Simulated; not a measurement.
# Energy along a hop: V_Cd in BaCd₂P₂

A Cd vacancy in BaCd₂P₂ (P3̄m1), in a supercell of 40 atoms with charge −2. A path for a Cd atom between two relaxed sites was found by the nudged elastic band method with three images, the highest of which climbs to the saddle (PBEsol). Points are images; the line only guides the eye.

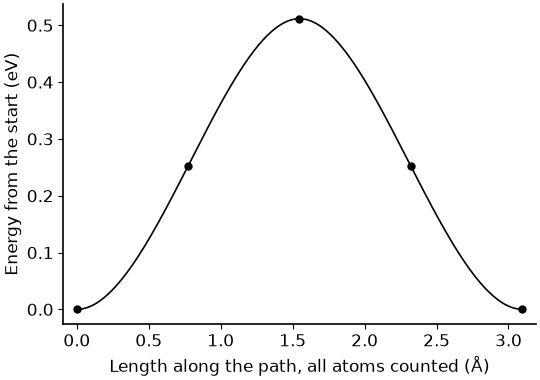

The barrier is 0.51 eV, the same both ways to within 0.01 eV. At the highest image the moving Cd atom is 2.39 Å from its nearest neighbour, a P atom, against 2.55 Å at the start. With an assumed attempt frequency of 10¹³ per second, that means about 7.0 × 10⁷ hops per second at 500 K. No image-charge correction is applied; it largely cancels along a path at fixed charge. Whether BaCd₂P₂ takes this structure at room conditions isn't tested here.

Unless a measurement is named, the values are calculated.

Cost of the run (nudged elastic band, PBEsol, Ba8Cd15P16, 39 atoms, charge -2, k-mesh 1×1×1, cutoff 420 eV): 6.4 min of wall time on 4 threads of AMD EPYC 9R45 (Zen 5), shared host.
